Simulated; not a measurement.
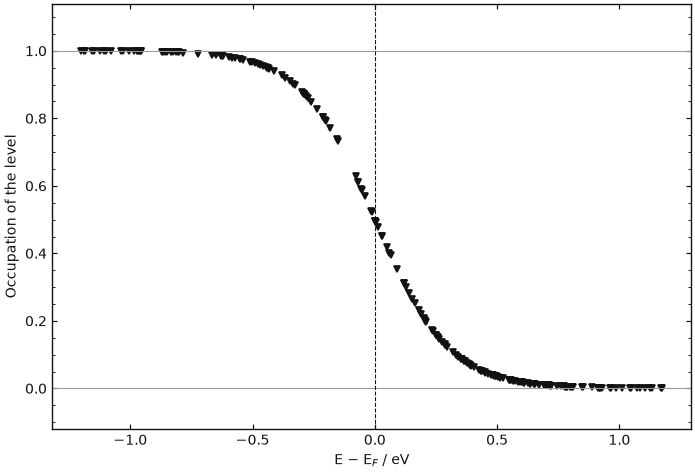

Occupations of the one-electron levels of the k mesh against their energy, from a run on Ir, space group P6_3/mmc, 2 atoms in the cell, with the program.

> Which smearing scheme was used (Fermi-Dirac, Gaussian, Methfessel-Paxton or cold), and about what width?

Fermi-Dirac smearing with a width of 0.15 eV. The occupations stay between 0 and 1 and have long exponential tails; the slope at the Fermi level is 1/(4 × width).

Run time: the run behind this (2 atoms in its input) took 17 s (wall time) on one thread of Intel Xeon at 2.7 GHz. The host was shared with other jobs. The program was a development build.
